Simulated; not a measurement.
# Lu seen along its three axes

Lu (space group P6₃/mmc, No. 194), with a = 3.445 Å and c = 5.349 Å. The picture shows the structure after relaxing cell and atoms with PBEsol.

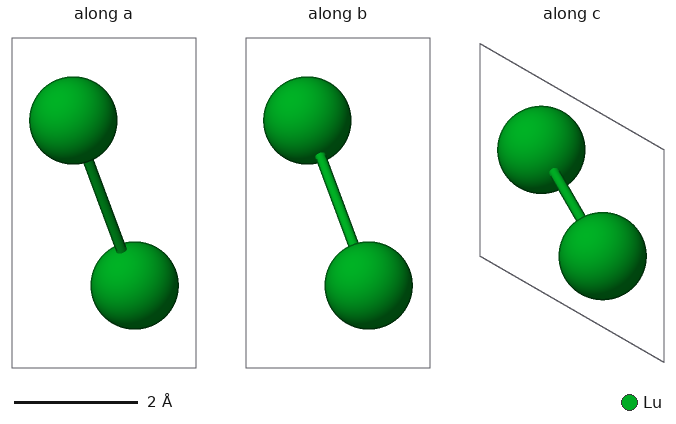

Down c the outline of the cell is a rhombus with angles of 60° and 120°, 3.44 Å on a side. The other two views show the cell's height c = 5.35 Å.

Run time: 36 s on 4 threads of Arm Neoverse V1, shared host (cell relaxation, PBEsol, Lu, 2 atoms, k-mesh 18×18×10, cutoff 420 eV).
